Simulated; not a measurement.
## The substitutional impurity Tl_Mg in MgO (Fm-3m) at charge +1

Aim: the structure, spin and electronic states of Tl_Mg in MgO (Fm-3m) with charge +1. The model is a cell of 54 host atoms with 1 Mg taken out and 1 Tl put in.

Calculated with an electronic-structure code; plane-wave PAW DFT, r2SCAN; relaxation and single points of a defect supercell at fixed charge in a uniform background.

## 1. The starting structure

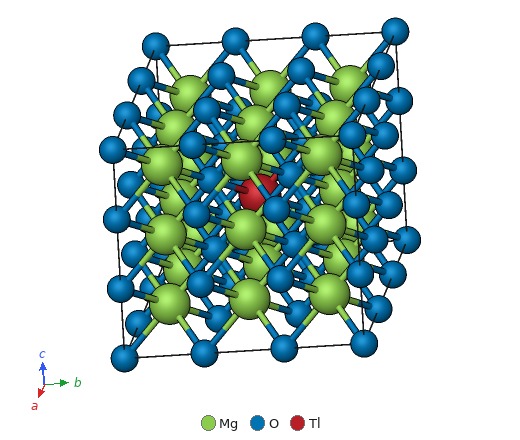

The starting structure, seen slightly off an axis (magnesium green, oxygen blue, thallium red). Bonds to atoms that aren't drawn are left out. Some periodic images of atoms are drawn too.

The cell holds 54 atoms: 26 Mg, 27 O and 1 Tl. Its edges and angles: a = 8.925 Å, b = 8.925 Å, c = 8.925 Å, α = 60.0°, β = 60.0°, γ = 60.0°. It derives from MgO (space group Fm-3m). Nearest the centre at fractional (0.667, 0.667, 0.333): Tl51 at 0.00 Å, O28 at 2.10 Å, O44 at 2.10 Å, O32 at 2.10 Å, O34 at 2.10 Å, O46 at 2.10 Å, O50 at 2.10 Å, Mg9 at 2.98 Å. The cell carries charge +1.

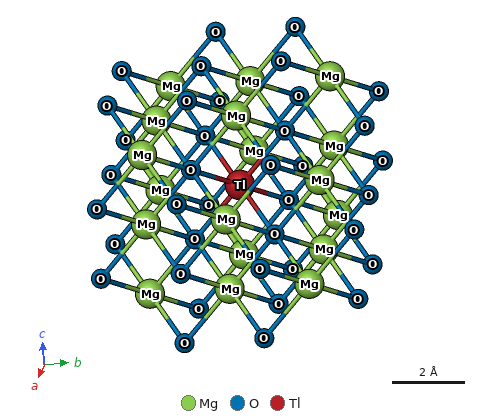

The atoms within 5 Å of the centre.

Structure file:

```xyz
54
Lattice="0.0000 6.3112 6.3112 6.3112 0.0000 6.3112 6.3112 6.3112 0.0000" Properties=species:S:1:pos:R:3 pbc="T T T"
Mg    0.0000    0.0000    0.0000
O     2.1037    2.1037    2.1037
Mg    2.1037    2.1037    0.0000
O     4.2075    4.2075    2.1037
Mg    4.2075    4.2075    0.0000
O     6.3112    6.3112    2.1037
Mg    2.1037    0.0000    2.1037
O     4.2075    2.1037    4.2075
Mg    4.2075    2.1037    2.1037
O     6.3112    4.2075    4.2075
Mg    6.3112    4.2075    2.1037
O     8.4150    6.3112    4.2075
Mg    4.2075    0.0000    4.2075
O     6.3112    2.1037    6.3112
Mg    6.3112    2.1037    4.2075
O     8.4150    4.2075    6.3112
Mg    8.4150    4.2075    4.2075
O    10.5187    6.3112    6.3112
Mg    0.0000    2.1037    2.1037
O     2.1037    4.2075    4.2075
Mg    2.1037    4.2075    2.1037
O     4.2075    6.3112    4.2075
Mg    4.2075    6.3112    2.1037
O     6.3112    8.4150    4.2075
Mg    2.1037    2.1037    4.2075
O     4.2075    4.2075    6.3112
Mg    4.2075    4.2075    4.2075
O     6.3112    6.3112    6.3112
Mg    6.3112    6.3112    4.2075
O     8.4150    8.4150    6.3112
Mg    4.2075    2.1037    6.3112
O     6.3112    4.2075    8.4150
Mg    6.3112    4.2075    6.3112
O     8.4150    6.3112    8.4150
Mg    8.4150    6.3112    6.3112
O    10.5187    8.4150    8.4150
Mg    0.0000    4.2075    4.2075
O     2.1037    6.3112    6.3112
Mg    2.1037    6.3112    4.2075
O     4.2075    8.4150    6.3112
Mg    4.2075    8.4150    4.2075
O     6.3112   10.5187    6.3112
Mg    2.1037    4.2075    6.3112
O     4.2075    6.3112    8.4150
Mg    4.2075    6.3112    6.3112
O     6.3112    8.4150    8.4150
Mg    6.3112    8.4150    6.3112
O     8.4150   10.5187    8.4150
Mg    4.2075    4.2075    8.4150
O     6.3112    6.3112   10.5187
Tl    6.3112    6.3112    8.4150
O     8.4150    8.4150   10.5187
Mg    8.4150    8.4150    8.4150
O    10.5187   10.5187   10.5187
```

Known beforehand: the electronic dielectric constant, 3.24, and the static one, 10.37, from a response run on this crystal (DFPT, PBEsol) at that run's own cell.

The cell's shortest repeat is 8.9 Å.

## 2. Relaxing the atoms, r2SCAN

Each atom starts 0.05 Å or so off its site in a random direction: a symmetric start keeps its symmetry, and would miss off-centre moves and Jahn–Teller distortions. Forces are taken at one point at (¼, ¼, ¼). The cell holds 1 electron fewer than the neutral one, with a uniform background that keeps it neutral on the whole.

The input, qp1.relax/input.yaml:

```yaml
crystal:
  lattice:
    - [0.0, 2.10374764, 2.10374764]
    - [2.10374764, 0.0, 2.10374764]
    - [2.10374764, 2.10374764, 0.0]
  atoms:
    - { symbol: Mg, position: [0.0, 0.0, 0.0] }
    - { symbol: O, position: [0.5, 0.5, 0.5] }
  supercell: [3, 3, 3]
  defects: [{ substitution: { at: 50, symbol: Tl } }]
total_charge: 1
basis:
  ecutwfc: 500
  xc_grid: 2
hamiltonian:
  xc: r2scan
  pseudopotentials: { kind: paw, paw: { folder: soft_1 } }
kpoints:
  mp_grid: { grid: [1, 1, 1], shift: [0.25, 0.25, 0.25] }
scf:
  occupations: { method: fixed }
  max_iter: 60
output:
  forces: true
  charged_corrections: { epsilon: 3.24, static_epsilon: 10.37 }
relax:
  f_tol: 0.02
  max_steps: 80
  random_displacement: { amplitude: 0.05, seed: 1861 }
checkpoint:
  write: "../qp1.relax.run"
  compress: false
  write_wavefunctions: true
  write_every: 100000
```

Run with:

```bash
$ dft run input.yaml --threads 4 --pin off --max-ram 7536MiB --backend cpu --events-out ev --progress --plain --runs-dir out
```

Numbers of over 12 decimals in the logs are rounded to 6 here.

The log of the run:

```text
[... repeated set-up lines and file paths are left out, and long positions are rounded to six places ...]
Engine: dft, aarch64-unknown-linux-gnu
Pseudopotentials: kind: paw
Pseudopotential: Mg, paw, valence charge 10, recommended cutoff 500 eV (meta_gga), soft_1/Mg.paw
Pseudopotential: O, paw, valence charge 6, recommended cutoff 500 eV (meta_gga), soft_1/O.paw
Pseudopotential: Tl, paw, valence charge 13, recommended cutoff 500 eV (meta_gga), soft_1/Tl.paw
Functional definition: r2SCAN
  parameter k0 = 0.174
  parameter k1 = 0.065
  parameter a1 = 4.9479
  exchange = r2scan_x(k0 = k0, k1 = k1, a1 = a1)
  correlation = r2scan_c
Crystal: 54 atoms, lattice volume = 502.776 Å³
Basis set: ecut = 500 eV, 12675 PW (Γ), exchange–correlation on 144×144×144 points (8 copies of the dense FFT grid, shifted against one another)
Bands: 271, of which v1, the nominal top of the filled ones, is band 217 counted from 1 (216 counted from 0)
Symmetry: 1 space group operations
k-points: 1
Non-local potential: Mg, projectors of the file, l = 0: 3, l = 1: 2, l = 2: 1
Non-local potential: O, projectors of the file, l = 0: 2, l = 1: 2, l = 2: 1
Non-local potential: Tl, projectors of the file, l = 0: 2, l = 1: 2, l = 2: 2, l = 3: 1
PAW form: soft (Blöchl's): semilocal exchange-correlation on the pseudo side does not see the compensation charge
PAW frozen core: Mg, regenerated for the run's functional (the file was generated under x = pbe(κ = 0.804, μ = 0.219515), c = pbe(β = 0.066725))
PAW frozen core: O, regenerated for the run's functional (the file was generated under x = pbe(κ = 0.804, μ = 0.219515), c = pbe(β = 0.066725))
PAW frozen core: Tl, regenerated for the run's functional (the file was generated under x = pbe(κ = 0.804, μ = 0.219515), c = pbe(β = 0.066725))
PAW one-centre angular grid: Mg, 302 points (default); XC on 224 Gauss nodes
PAW one-centre angular grid: O, 302 points (default); XC on 160 Gauss nodes
PAW one-centre angular grid: Tl, 590 points (default); XC on 160 Gauss nodes
Initial density: superposition of atomic densities (chi_scale 0.1, normalization cell, long waves kept (reshape's long-wave potential 0.09 eV rms))
Initial wavefunctions: pseudopotential atomic-orbital guess
Functional: x = r2scan, c = r2scan; τ floored in thin density (d = 2e-4 eV/Å³)
SCF iter   1: F=—  HF=-76979.211159 eV  |F-HF|=—  |Δ(HF+E_count)|=         —  Δρ=8.43e-2  dr2=1.97e1  dr2_τ=2.02e0  ethr=3.10e-3  ⟨swp⟩=5.0  Hψ=780  notcnv=0  defer=52
preconditioner: auto → Resta (q_TF=auto, 2.662 Å⁻¹)  ε∞=3.1  [insulator: Δε(μ)=4.662 eV  Ē_g=17.249 eV  n_scr=168 (ndim 8)  ℏωp=24.9 eV  f_vac=0.000  ε∞_Penn≈3.1]
SCF iter   2: F=—  HF=-76985.569407 eV  |F-HF|=—  |Δ(HF+E_count)|=    6.36e0  Δρ=4.28e-2  dr2=5.73e0  dr2_τ=2.67e-1  ethr=3.10e-3  ⟨swp⟩=2.0  Hψ=484  notcnv=0  defer=51
SCF iter   3: F=—  HF=-76989.223755 eV  |F-HF|=—  |Δ(HF+E_count)|=    3.65e0  Δρ=8.82e-3  dr2=2.37e-1  dr2_τ=2.26e-2  ethr=1.32e-3  ⟨swp⟩=3.0  Hψ=417  notcnv=0  defer=52
SCF iter   4: F=—  HF=-76989.412712 eV  |F-HF|=—  |Δ(HF+E_count)|=   1.89e-1  Δρ=2.69e-3  dr2=2.69e-2  dr2_τ=3.38e-3  ethr=5.45e-5  ⟨swp⟩=2.0  Hψ=373  notcnv=0  defer=52
SCF iter   5: F=—  HF=-76989.410907 eV  |F-HF|=—  |Δ(HF+E_count)|=   1.81e-3  Δρ=8.01e-4  dr2=1.75e-3  dr2_τ=1.86e-4  ethr=6.21e-6  ⟨swp⟩=2.0  Hψ=338  notcnv=0  defer=52
SCF iter   6: F=—  HF=-76989.413427 eV  |F-HF|=—  |Δ(HF+E_count)|=   2.52e-3  Δρ=2.00e-4  dr2=1.35e-4  dr2_τ=1.56e-5  ethr=4.04e-7  ⟨swp⟩=2.0  Hψ=338  notcnv=0  defer=52
SCF iter   7: F=-76989.413461 eV  HF=-76989.413457 eV  |F-HF|=3.42e-6  |Δ(HF+E_count)|=   3.03e-5  Δρ=5.26e-5  dr2=7.39e-6  dr2_τ=1.31e-6  ethr=2.30e-9  ⟨swp⟩=3.0  Hψ=934  notcnv=0
SCF 1 converged in 7 iterations: F = -76989.413461 eV  dr2 = 7.39e-6
  greatest PAW one-centre occupation: 1.000 electrons in one spin orbital (limit 2), on the Mg atom at site 42 (counted from 0), in its partial waves of l = 0
relax step   1: F+E_penalty+E_count = -76989.41346088 eV  Δ(F+E_penalty+E_count) = +0.000e0 eV  max|allowed force component| = 3.447e0 eV/Å  Δτ_max = 0.0000 Å  (7 SCF iters, dr2 threshold 1.00e-5 eV, accepted)
[... the SCF cycles and remarks between the steps are left out from here to the last step ...]
relax step   2: F+E_penalty+E_count = -76991.12383455 eV  Δ(F+E_penalty+E_count) = -1.710e0 eV  max|allowed force component| = 7.243e-1 eV/Å  Δτ_max = 0.1229 Å  (6 SCF iters, dr2 threshold 1.00e-4 eV, accepted)
relax step   3: F+E_penalty+E_count = -76991.44627355 eV  Δ(F+E_penalty+E_count) = -3.224e-1 eV  max|allowed force component| = 4.527e-2 eV/Å  Δτ_max = 0.0535 Å  (6 SCF iters, dr2 threshold 3.28e-5 eV, accepted)
relax step   4: F+E_penalty+E_count = -76991.44006970 eV  Δ(F+E_penalty+E_count) = +6.204e-3 eV  max|allowed force component| = 1.673e-1 eV/Å  Δτ_max = 0.0235 Å  (7 SCF iters, rejected (line search))
SCF iter   1: F=—  HF=-76991.449744 eV  |F-HF|=—  |Δ(HF+E_count)|=         —  Δρ=9.87e-4  dr2=3.09e-3  dr2_τ=6.61e-2  ethr=6.24e-6  ⟨swp⟩=5.0  Hψ=489  notcnv=0  defer=52
SCF iter   2: F=—  HF=-76991.447285 eV  |F-HF|=—  |Δ(HF+E_count)|=   2.46e-3  Δρ=5.51e-4  dr2=1.10e-3  dr2_τ=8.67e-5  ethr=7.13e-7  ⟨swp⟩=2.0  Hψ=405  notcnv=0  defer=52
SCF iter   3: F=—  HF=-76991.447366 eV  |F-HF|=—  |Δ(HF+E_count)|=   8.13e-5  Δρ=1.79e-4  dr2=9.54e-5  dr2_τ=2.33e-5  ethr=2.53e-7  ⟨swp⟩=2.0  Hψ=433  notcnv=0  defer=52
SCF iter   4: F=—  HF=-76991.447960 eV  |F-HF|=—  |Δ(HF+E_count)|=   5.95e-4  Δρ=6.49e-5  dr2=9.93e-6  dr2_τ=1.55e-6  ethr=2.20e-8  ⟨swp⟩=2.0  Hψ=335  notcnv=0  defer=49
SCF iter   5: F=—  HF=-76991.447967 eV  |F-HF|=—  |Δ(HF+E_count)|=   6.47e-6  Δρ=3.06e-5  dr2=2.42e-6  dr2_τ=2.67e-7  ethr=2.29e-9  ⟨swp⟩=2.0  Hψ=335  notcnv=0  defer=49
SCF iter   6: F=—  HF=-76991.447969 eV  |F-HF|=—  |Δ(HF+E_count)|=   1.78e-6  Δρ=9.09e-6  dr2=2.99e-7  dr2_τ=3.71e-8  ethr=5.57e-10  ⟨swp⟩=2.0  Hψ=335  notcnv=0  defer=50
SCF iter   7: F=-76991.447969 eV  HF=-76991.447969 eV  |F-HF|=1.51e-9  |Δ(HF+E_count)|=   5.32e-8  Δρ=2.69e-6  dr2=1.81e-8  dr2_τ=2.49e-9  ethr=2.30e-11  ⟨swp⟩=4.0  Hψ=822  notcnv=0
SCF 5 converged in 7 iterations: F = -76991.447969 eV  dr2 = 1.81e-8
relax step   5: F+E_penalty+E_count = -76991.44796869 eV  Δ(F+E_penalty+E_count) = -1.695e-3 eV  max|allowed force component| = 1.403e-2 eV/Å  Δτ_max = 0.0059 Å  (7 SCF iters, accepted)
NSCF: frozen V_eff on 1 k-points
the band table was solved once a step of the walk had ended and its energy, with any forces and stress, was formed, with the checks that follow a solve (1124 applications of the Hamiltonian). They found nothing against the state; [...]
iter 1 solved again at ethr=4.21e-12 eV; its pass at ethr=3.10e-3 eV (dr2=1.83e-8 eV) is discarded
SCF iter   1: F=—  HF=-76991.447969 eV  |F-HF|=—  |Δ(HF+E_count)|=         —  Δρ=2.69e-6  dr2=1.81e-8  dr2_τ=2.49e-9  ethr=4.21e-12  ⟨swp⟩=1.0  Hψ=753  notcnv=0
SCF iter   2: F=-76991.447969 eV  HF=-76991.447969 eV  |F-HF|=2.63e-9  |Δ(HF+E_count)|=   4.51e-9  Δρ=1.24e-6  dr2=3.35e-9  dr2_τ=6.21e-10  ethr=4.18e-12  ⟨swp⟩=3.0  Hψ=605  notcnv=0
SCF 6 converged in 2 iterations: F = -76991.447969 eV  dr2 = 3.35e-9
NSCF: frozen V_eff on 1 k-points
the band table was solved once a step of the walk had ended and its energy, with any forces and stress, was formed, with the checks that follow a solve (793 applications of the Hamiltonian). They found nothing against the state; [...]
SCF converged after 2 iterations
Free energy (F): -76991.447969 eV
Harris-Foulkes:  -76991.447969 eV  (|F-HF|=2.63e-9)
Internal energy: -76991.447969 eV  (E = F + TS)
E sigma→0 (E₀):  -76991.447969 eV
Fermi energy:    8.085759 eV
--- Per-component energies (eV) ---
  E_band       = -7946.835701
  E_kinetic    = 6801.086397
  E_local      = -44651.130415  (includes V_loc(G=0)·N_el)
  E_nonlocal   = 6785.997714
  E_hartree    = 14887.714838
  E_xc         = -2799.648916
  E_vxc        = -3916.848696  (∫ρ·V_xc dr)
  E_paw        = -22590.289051  (= ΣΔE_a)
  E_vpaw       = -2991.724505  (= ΣTr[D̂ρ^β])
  E_aug_tail   = 0.007376  (compensation charges beyond the density's cutoff)
  E_vtau       = 250.346830  (kinetic-family band-sum trace: ∫τ·v_τ [+ j·A + Jᵃ·Aᵃ] dr)
  E_ewald      = -35424.681645
  E_core_change = -0.504267  (= ΣΔE_core)
  E_smearing   = -0.000000  (= −TS)
  E_closure    = -0.000000  (closes the sum)
  E_deformation_potential = 18.765944  (in the stress; not in F)
  Σ components = -76991.447969   (vs F -76991.447969, Δ=0.00e0)
--- Forces (eV/Å), atoms counted from 1 ---
  atom   1  Mg    -0.00476421    -0.00114699     0.00356746
  atom   2  O      0.00276031    -0.00239960    -0.00313265
  [... 25 atoms left out ...]
  atom  28  O      0.00699462     0.00281142     0.00915972
  [... 3 atoms left out ...]
  atom  32  O     -0.00292059     0.01173026    -0.00214822
  [... 1 atom left out ...]
  atom  34  O     -0.00672841    -0.00018184     0.00329312
  atom  35  Mg     0.00947273     0.00332396    -0.00456263
  [... 8 atoms left out ...]
  atom  44  O      0.00673373    -0.00267474    -0.00062999
  [... 1 atom left out ...]
  atom  46  O      0.00345429    -0.01241717    -0.00015466
  atom  47  Mg     0.00114563     0.00416348    -0.00437978
  [... 2 atoms left out ...]
  atom  50  O     -0.00338693    -0.00724552    -0.00681333
  atom  51  Tl     0.00550682     0.00236918     0.00735625
  [... 1 atom left out ...]
  atom  53  Mg     0.00452218    -0.00588707    -0.00339468
  [... 1 atom left out ...]
  max |Σ_I F_I| component: 2.06e-2 eV/Å
--- Charged-cell corrections in eV (Makov–Payne, q = +1.000 e, ε = 10.370) ---
  F (periodic)     = -76991.447969  (uncorrected; the corrections below are reported, never added to it)
  E_corr1          = +0.252188  (monopole, q²α_M/2εL)
  F Makov-Payne    = -76991.195781  (F + E_corr1; no measured alignment; for a localised charge, not one spread in a band: unchecked)
  no potential alignment in this run, which stands beside a crystal: run the host's input off dft write-host-input, and read the two finished runs by dft place-levels (neither reads a slab, a wire or a sheet, whose cell leaves a vacuum)
--- Band table (eV) ---
  k-point 0: bands = ["-66.8062", "-66.8047", "-66.8041", "-66.8032", [... 263 left out ...] "21.6363", "21.6378", "21.7385", "21.8017"]
--- Relaxed structure (5 steps of the walk, 4 accepted, 0 SCFs on fresh bases) ---
  F+E_penalty+E_count = -76991.44796869 eV   max|allowed force component| = 1.403e-2 eV/Å
  atoms:
    - { symbol: Mg, position: [0.001132, 0.003246, -0.001917] }
    - { symbol: O, position: [0.165618, 0.167569, 0.166613] }
    [... 25 atoms left out ...]
    - { symbol: O, position: [0.491290, 0.493252, 0.507083] }
    [... 3 atoms left out ...]
    - { symbol: O, position: [0.491196, 0.841187, 0.159382] }
    [... 1 atom left out ...]
    - { symbol: O, position: [0.492091, 0.841844, 0.508040] }
    - { symbol: Mg, position: [0.326313, 0.667641, 0.672894] }
    [... 8 atoms left out ...]
    - { symbol: O, position: [0.839098, 0.493249, 0.159406] }
    [... 1 atom left out ...]
    - { symbol: O, position: [0.839953, 0.494031, 0.508023] }
    - { symbol: Mg, position: [0.665600, 0.328362, 0.672958] }
    [... 2 atoms left out ...]
    - { symbol: O, position: [0.839901, 0.841857, 0.160377] }
    - { symbol: Tl, position: [0.665598, 0.667551, 0.333675] }
    [... 1 atom left out ...]
    - { symbol: Mg, position: [0.665807, 0.667672, 0.672975] }
    [... 1 atom left out ...]
```

The job ended after 66 s (4 threads of Arm Neoverse V1, shared host; peak memory 1.5 GiB).

Relaxation path:

| step | energy less that of the first step (eV) | largest force component (eV/Å) |
| --- | --- | --- |
| 1 | 0.0000 | 3.4473 |
| 2 | -1.7104 | 0.7243 |
| 3 | -2.0328 | 0.0453 |
| 4 | -2.0266 | 0.1673 |
| 5 | -2.0345 | 0.0140 |

Relaxation step 4 was tried and not accepted.

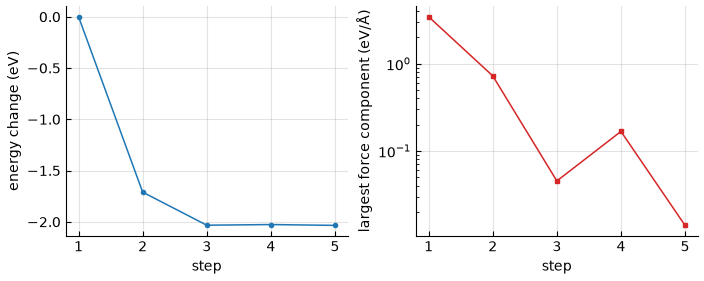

Energy and largest force along the relaxation.

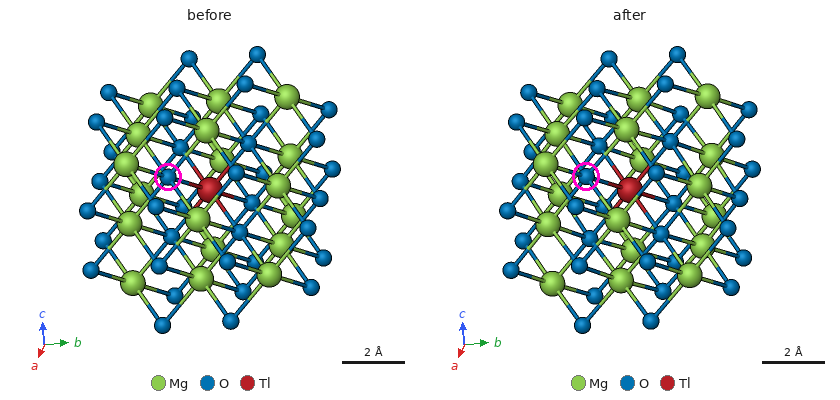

Before and after: the atoms that start within 5 Å of the centre. O46, which moves most, is ringed if it is among them.

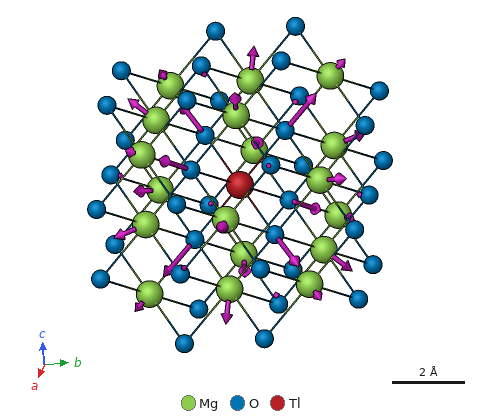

Displacements in the relaxation from the typed sites near the centre, exaggerated, the mean shift taken out; the longest in the cell stands for 0.10 Å.

The atoms that moved most (Å, from the sites as typed, ahead of the random displacement, the mean shift of all atoms taken out):

| atom | dx | dy | dz | length |
| --- | --- | --- | --- | --- |
| O46 | 0.005 | 0.097 | 0.005 | 0.097 |
| O32 | -0.005 | -0.097 | -0.005 | 0.097 |
| O44 | -0.097 | -0.005 | -0.005 | 0.097 |
| O28 | -0.006 | -0.006 | -0.097 | 0.097 |
| O50 | 0.006 | 0.006 | 0.096 | 0.097 |
| O34 | 0.096 | 0.005 | 0.005 | 0.097 |
| Mg15 | 0.002 | 0.039 | 0.038 | 0.054 |
| Mg53 | 0.038 | 0.039 | 0.002 | 0.054 |

The largest force component ends at 0.0140 eV/Å, within the tolerance of 0.02 eV/Å. The energy fell by 2.03 eV, counted from the randomly displaced start.

Neighbours of Tl51 at the end:

| atom | distance (Å) |
| --- | --- |
| O44 | 2.200 |
| O28 | 2.200 |
| O50 | 2.200 |
| O34 | 2.200 |
| O32 | 2.201 |
| O46 | 2.201 |
| Mg47 | 3.028 |
| Mg35 | 3.028 |
| Mg9 | 3.028 |
| Mg13 | 3.028 |
| Mg37 | 3.028 |
| Mg33 | 3.029 |
| Mg45 | 3.029 |
| Mg21 | 3.029 |
| Mg49 | 3.029 |
| Mg39 | 3.030 |

[end of part 1 of 2]

[Logs are printed without paths, hosts, clocks, repeated set-up lines and the standing remarks that a program may print on its own settings, such as how far it seeks lower states.]

[Hosts, paths, dates, database ids (printed as entryN), source tags and the programs' standing remarks are cut or masked in the printed files.]

[A defect's name tells the site on which it was built; relaxed atoms can leave that site.]

[For some hosts the program warned that the k-mesh of the response run may be too coarse for force constants and the static dielectric constant; such warnings are not shown here.]
